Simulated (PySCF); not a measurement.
# CH₃Cl: fields and orbitals, part 2 of 3

For CH₃Cl, the scripts below analyse its density (charges, bond critical points, surface potential), localise its valence orbitals and see where an electron leaves and enters.

PySCF 2.14.0; Gaussian basis, gas phase. The steps go on from the part before.

### 3 Analysis of result.npz

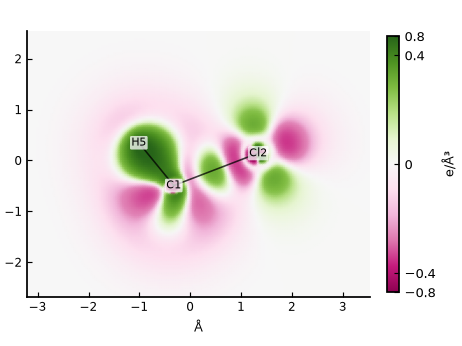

Deformation density (molecule less spherical, spin-averaged free atoms) in the plane of C1, Cl2 and H5; colour scale in e/Å³, logarithmic beyond ±0.1; green: gain, pink: loss.

*At which bond critical points is the gain of density largest, and at which smallest?*

C1–H5: +0.76 e/Å³ at the bond critical point (bond length 1.08 Å). C1–Cl2: +0.16 e/Å³ at the bond critical point (bond length 1.78 Å). In all, 1.2 electrons are displaced relative to the promolecule.

*Where do the Hirshfeld charges lie?*

The highest Hirshfeld charge is on H3, H4 and H5 (+0.06 e), the lowest on Cl2 (−0.10 e).

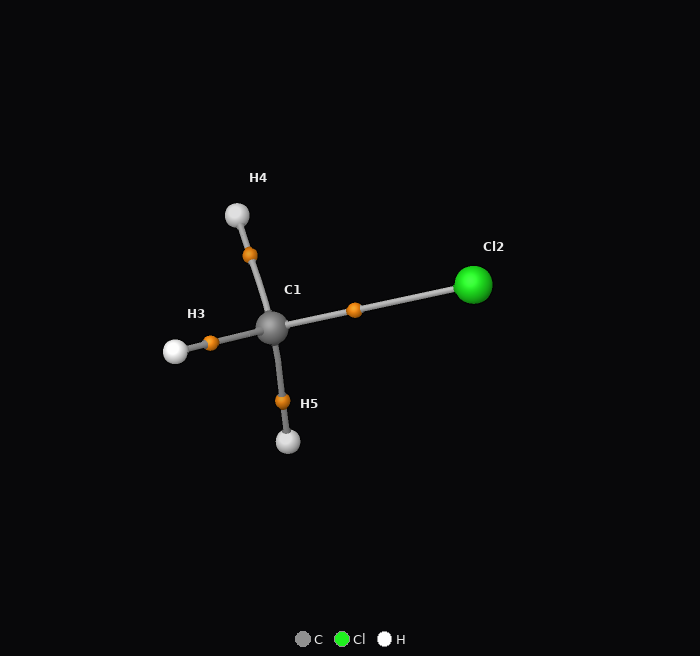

Molecular graph of the electron density (QTAIM): bond paths, bond critical points (orange), ring points (yellow, if any); weak paths are dashed.

*How many critical points of each kind are there, and does the count close?*

5 nuclei, 4 bond, 0 ring and 0 cage critical points: 5 − 4 + 0 − 0 = 1, as the Poincaré–Hopf relation requires.

*Tabulate density, Laplacian, ellipticity and energy density at the bond critical points (atomic units).*

| bond | length (Å) | ρ (a.u.) | ∇²ρ (a.u.) | ε | H (a.u.) |
| --- | --- | --- | --- | --- | --- |
| C1–H3 (×3) | 1.085 | 0.285 | −1.11 | 0.03 | −0.315 |
| C1–Cl2 | 1.777 | 0.182 | −0.23 | 0.00 | −0.118 |

*What kind of interaction is C1–H3?*

Shared-shell (covalent): ρ = 0.285, ∇²ρ = −1.11, H = −0.315 a.u.

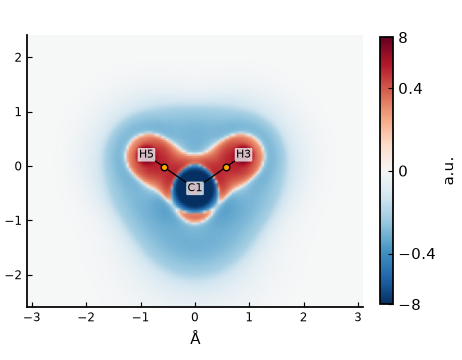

Negative Laplacian of the density (−∇²ρ) in the plane of C1, H3 and H5 (red positive, blue negative, colour scale in a.u., logarithmic beyond ±0.04), with bond paths and bond critical points (dots).

*Sort the bonds in the plane by the sign of ∇²ρ at their critical points.*

Concentrated (∇²ρ < 0): C1–H3 and C1–H5 (−1.11 a.u.). At none is it depleted.

*Where along C1–H3 does the critical point lie?*

0.70 Å from C1 and 0.39 Å from H3.

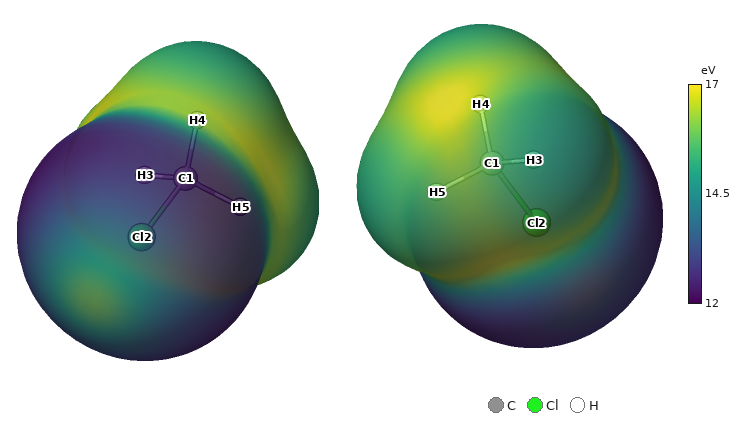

Average local ionisation energy on the surface of electron density 0.001 a.u. (back view left, front view right).

*Which sites does this map single out for attack by an electrophile?*

The lowest local ionisation energy is 12.3 eV, 2.1 Å from Cl2, and at symmetry-equivalent points. Further minima include 15.1 eV, 1.3 Å from H3, and at symmetry-equivalent points. For comparison, the highest occupied orbital lies at −11.0 eV.

*What volume does the surface enclose, and what is the dipole moment?*

About 62 Å³; the dipole moment is 2.0 D.

### 4 Localised orbitals (B3LYP/def2-svpd)

File input.py:

```python
import numpy as np
from pyscf import gto, scf, dft, lo
from pyscf.data.elements import chemcore

def solve(mol, dm0=None, hcore=None):
    mf = (dft.UKS if mol.spin else dft.RKS)(mol, xc='b3lyp')
    mf.grids.level = 3
    mf = mf.density_fit(auxbasis='def2-universal-jkfit')
    mf.conv_tol, mf.max_cycle = 1e-8, 80
    if hcore is not None:
        mf.get_hcore = lambda *args: hcore
    mf.kernel(dm0)
    if not mf.converged:
        mf = mf.newton().run(mf.mo_coeff, mf.mo_occ, max_cycle=30)
    assert mf.converged, 'SCF not converged'
    return mf

mol = gto.M(atom='''
C     -1.12281     0.00000     0.00000
Cl     0.65444     0.00000     0.00000
H     -1.46285     0.69042    -0.76544
H     -1.46286    -1.00809    -0.21520
H     -1.46285     0.31769     0.98063
''', basis='def2-svpd', charge=0, spin=0, verbose=4)
mf = solve(mol)
occ_all = mf.mo_coeff[:, mf.mo_occ > 0]
occ = occ_all[:, chemcore(mol):]
bo = lo.Boys(mol, occ)
loc = bo.kernel()
for _ in range(5):
    new, stable = bo.stability(return_status=True)
    if stable:
        break
    loc = bo.kernel(new)
fock, s = mf.get_fock(), mf.get_ovlp()
ortho = lo.orth_ao(mol, 'meta_lowdin')
labels = mol.ao_labels(fmt=None)
vir = loc[:, :0]
both = np.hstack([loc, vir])
p = (ortho.T @ s @ both) ** 2
pop = np.array([p[[l[0] == a for l in labels]].sum(0) for a in range(mol.natm)])
spd = np.array([[p[[l[0] == a and l[2][-1] == k for l in labels]].sum(0) for k in 'spd'] for a in range(mol.natm)])
eps = np.einsum('pi,pq,qi->i', both, fock, both)
for i in np.argsort(eps):
    top = np.argsort(-pop[:, i])[:3]
    print('%3d %s %9.4f Eh ' % (i + 1, 'occ' if i < loc.shape[1] else 'vir', eps[i]), '  '.join('%s%d %.3f' % (mol.atom_symbol(a), a + 1, pop[a, i]) for a in top))
np.savez('result.npz', c=both, nocc=loc.shape[1], pop=pop, spd=spd, eps=eps, e=mf.e_tot)
```

Run with:

```sh
$ OMP_NUM_THREADS=1 python input.py
```

The program printed:

```text
[ENV] PYSCF_TMPDIR <dir>
[ENV] PYSCF_MAX_MEMORY 1375
[INPUT] verbose = 4
[INPUT] num. atoms = 5
[INPUT] num. electrons = 26
[INPUT] charge = 0
[INPUT] spin (= nelec alpha-beta = 2S) = 0
[INPUT] symmetry False subgroup None
[INPUT] Mole.unit = angstrom
[INPUT] Symbol           X                Y                Z      unit          X                Y                Z       unit  Magmom
[INPUT]  1 C     -1.122810000000   0.000000000000   0.000000000000 AA   -2.121803389923   0.000000000000   0.000000000000 Bohr   0.0
[INPUT]  2 Cl     0.654440000000   0.000000000000   0.000000000000 AA    1.236712364960   0.000000000000   0.000000000000 Bohr   0.0
[INPUT]  3 H     -1.462850000000   0.690420000000  -0.765440000000 AA   -2.764385861320   1.304704710922  -1.446471964787 Bohr   0.0
[INPUT]  4 H     -1.462860000000  -1.008090000000  -0.215200000000 AA   -2.764404758581  -1.905014008913  -0.406669062006 Bohr   0.0
[INPUT]  5 H     -1.462850000000   0.317690000000   0.980630000000 AA   -2.764385861320   0.600347092513   1.853122129532 Bohr   0.0

nuclear repulsion = 51.4955233543371
number of shells = 31
number of NR pGTOs = 105
number of NR cGTOs = 71
basis = def2-svpd
ecp = {}

******** <class 'pyscf.df.df_jk.DFRKS'> ********
method = DFRKS
initial guess = minao
damping factor = 0
level_shift factor = 0
DIIS = <class 'pyscf.scf.diis.CDIIS'>
diis_start_cycle = 1
diis_space = 8
diis_damp = 0
SCF conv_tol = 1e-08
SCF conv_tol_grad = None
SCF max_cycles = 80
direct_scf = False
XC library pyscf.dft.libxc version 7.0.0
    S. Lehtola, C. Steigemann, M. J.T. Oliveira, and M. A.L. Marques.,  SoftwareX 7, 1–5 (2018)
XC functionals = b3lyp
    P. J. Stephens, F. J. Devlin, C. F. Chabalowski, and M. J. Frisch.,  J. Phys. Chem. 98, 11623 (1994)
radial grids:
    Treutler-Ahlrichs [JCP 102, 346 (1995); DOI:10.1063/1.469408] (M4) radial grids

becke partition: Becke, JCP 88, 2547 (1988); DOI:10.1063/1.454033
pruning grids: <function nwchem_prune at 0xe17077d97600>
grids dens level: 3
symmetrized grids: False
atomic radii adjust function: <function treutler_atomic_radii_adjust at 0xe17077dd0540>
small_rho_cutoff = 0
Set gradient conv threshold to 0.0001
Initial guess from minao.
tot grids = 62424
******** <class 'pyscf.df.df.DF'> ********
auxbasis = def2-universal-jkfit
init E= -499.927644876403
  HOMO = -0.342295916379087  LUMO = -0.0405215667203001  gap/eV = 8.21170
cycle= 1 E= -499.951600342553  delta_E= -0.024  |g|= 0.158  |ddm|= 2.31
  HOMO = -0.272051932413575  LUMO = 0.0106626248332473  gap/eV = 7.69305
cycle= 2 E= -499.954808016298  delta_E= -0.00321  |g|= 0.134  |ddm|= 0.42
  HOMO = -0.304835164748274  LUMO = 0.00342257649269628  gap/eV = 8.38812
cycle= 3 E= -499.95981532702  delta_E= -0.00501  |g|= 0.0183  |ddm|= 0.196
  HOMO = -0.303556020067183  LUMO = 0.00290199495425369  gap/eV = 8.33915
cycle= 4 E= -499.959869644397  delta_E= -5.43e-05  |g|= 0.0106  |ddm|= 0.0301
  HOMO = -0.303895275392598  LUMO = 0.00350453530398331  gap/eV = 8.36477
cycle= 5 E= -499.959897545928  delta_E= -2.79e-05  |g|= 0.00201  |ddm|= 0.0133
  HOMO = -0.30411213909504  LUMO = 0.00337000988522096  gap/eV = 8.36702
cycle= 6 E= -499.959898623128  delta_E= -1.08e-06  |g|= 0.000284  |ddm|= 0.00316
  HOMO = -0.30407209430035  LUMO = 0.00338800824294516  gap/eV = 8.36642
cycle= 7 E= -499.959898645941  delta_E= -2.28e-08  |g|= 2.59e-05  |ddm|= 0.000448
  HOMO = -0.304068792797026  LUMO = 0.00338808221862008  gap/eV = 8.36633
cycle= 8 E= -499.959898646164  delta_E= -2.23e-10  |g|= 3.65e-06  |ddm|= 4.56e-05
  HOMO = -0.304069639632632  LUMO = 0.00338832017037838  gap/eV = 8.36636
Extra cycle  E= -499.959898646156  delta_E= 7.5e-12  |g|= 4.92e-06  |ddm|= 1.03e-05
converged SCF energy = -499.959898646156

******** <class 'pyscf.lo.boys.Boys'> ********
conv_tol = 1e-06
conv_tol_grad = None
max_cycle = 100
max_stepsize = 0.05
max_iters = 20
kf_interval = 5
kf_trust_region = 5
ah_start_tol = 1000000000.0
ah_start_cycle = 1
ah_level_shift = 0
ah_conv_tol = 1e-12
ah_lindep = 1e-14
ah_max_cycle = 40
ah_trust_region = 3
init_guess = atomic
algorithm = ciah
Set conv_tol_grad to 0.000316228
Init f(x)= 29.274330896994  |g|= 10.0227
macro= 1  f(x)= 22.547571923984  delta_f= -6.72676  |g|= 8.45937  3 KF 20 Hx
macro= 2  f(x)= 21.579830953356  delta_f= -0.967741  |g|= 0.414368  3 KF 8 Hx
macro= 3  f(x)= 21.579555035171  delta_f= -0.000275918  |g|= 0.000112138  3 KF 10 Hx
macro= 4  f(x)= 21.579555035171  delta_f= -1.77636e-14  |g|= 4.40244e-06  1 KF 1 Hx
macro X = 4  f(x)= 21.579555035171  |g|= 4.40244e-06  8 intor 10 KF 39 Hx
stability: lowest eigs of H = [-9.47532528e+00 -9.47403696e+00 -6.06218293e-08]
Boys wavefunction has an internal instability

******** <class 'pyscf.lo.boys.Boys'> ********
conv_tol = 1e-06
conv_tol_grad = None
max_cycle = 100
max_stepsize = 0.05
max_iters = 20
kf_interval = 5
kf_trust_region = 5
ah_start_tol = 1000000000.0
ah_start_cycle = 1
ah_level_shift = 0
ah_conv_tol = 1e-12
ah_lindep = 1e-14
ah_max_cycle = 40
ah_trust_region = 3
init_guess = atomic
algorithm = ciah
Set conv_tol_grad to 0.000316228
Init f(x)= 20.126834559157  |g|= 1.68386
macro= 1  f(x)= 19.975613354082  delta_f= -0.151221  |g|= 0.184117  4 KF 20 Hx
macro= 2  f(x)= 19.968905585879  delta_f= -0.00670777  |g|= 0.0412634  3 KF 6 Hx
macro= 3  f(x)= 19.968905116193  delta_f= -4.69686e-07  |g|= 0.000635576  2 KF 6 Hx
macro= 4  f(x)= 19.968905116193  delta_f= -2.13163e-14  |g|= 3.56764e-05  1 KF 1 Hx
macro X = 4  f(x)= 19.968905116193  |g|= 3.56764e-05  8 intor 10 KF 33 Hx
stability: lowest eigs of H = [0.16364526 5.9917334  5.9917611 ]
Boys wavefunction is stable in the internal stability analysis
  1 occ   -0.6049 Eh  Cl2 0.576  C1 0.422  H5 0.001
  3 occ   -0.5164 Eh  C1 0.563  H4 0.434  Cl2 0.002
  5 occ   -0.5164 Eh  C1 0.563  H5 0.434  Cl2 0.002
  4 occ   -0.5164 Eh  C1 0.563  H3 0.434  Cl2 0.002
  7 occ   -0.4441 Eh  Cl2 0.993  C1 0.004  H5 0.002
  6 occ   -0.4441 Eh  Cl2 0.993  C1 0.004  H3 0.002
  2 occ   -0.4441 Eh  Cl2 0.993  C1 0.004  H4 0.002
```

It took 3.5 s on 1 thread of Arm Neoverse V1, shared host; peak memory 0.3 GiB.

### 5 Analysis of result.npz

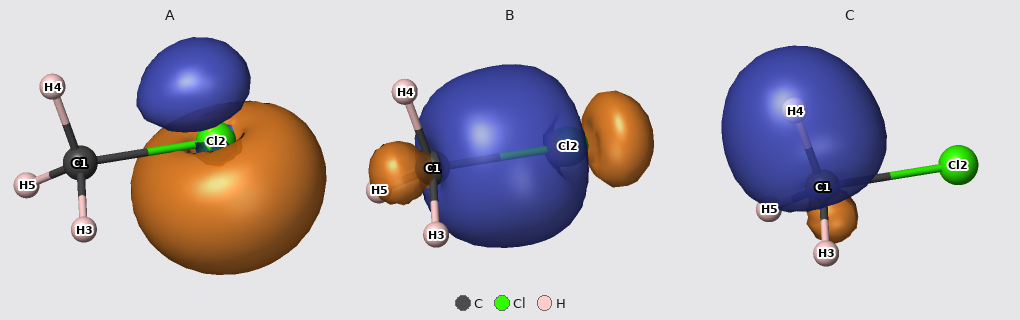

Foster–Boys orbitals, occupied; each surface holds about 85 % of the orbital's density. Energies are diagonal elements of the Fock matrix.

*What does each orbital represent in a Lewis picture?*

By panel:
- A: lone pair on Cl2 (sp2.6-type) (Cl2 99 %; −12.1 eV)
- B: σ bond Cl2–C1 (Cl2 58 %, C1 42 %; −16.5 eV)
- C: σ bond C1–H4 (C1 56 %, H4 43 %; −14.1 eV)

*How do all the valence pairs divide up?*

7 pairs: 4 σ bonds and 3 lone pairs.

Foster–Boys orbitals, occupied:

- σ bond Cl2–C1 (Cl2 58 %, C1 42 %; −16.5 eV)
- σ bond C1–H4 (C1 56 %, H4 43 %; −14.1 eV)
- σ bond C1–H5 (C1 56 %, H5 43 %; −14.1 eV)
- σ bond C1–H3 (C1 56 %, H3 43 %; −14.1 eV)
- lone pair on Cl2 (sp2.6-type) (Cl2 99 %; −12.1 eV)
- lone pair on Cl2 (sp2.6-type) (Cl2 99 %; −12.1 eV)
- lone pair on Cl2 (sp2.6-type) (Cl2 99 %; −12.1 eV)

(Continued in part 3 of 3.)
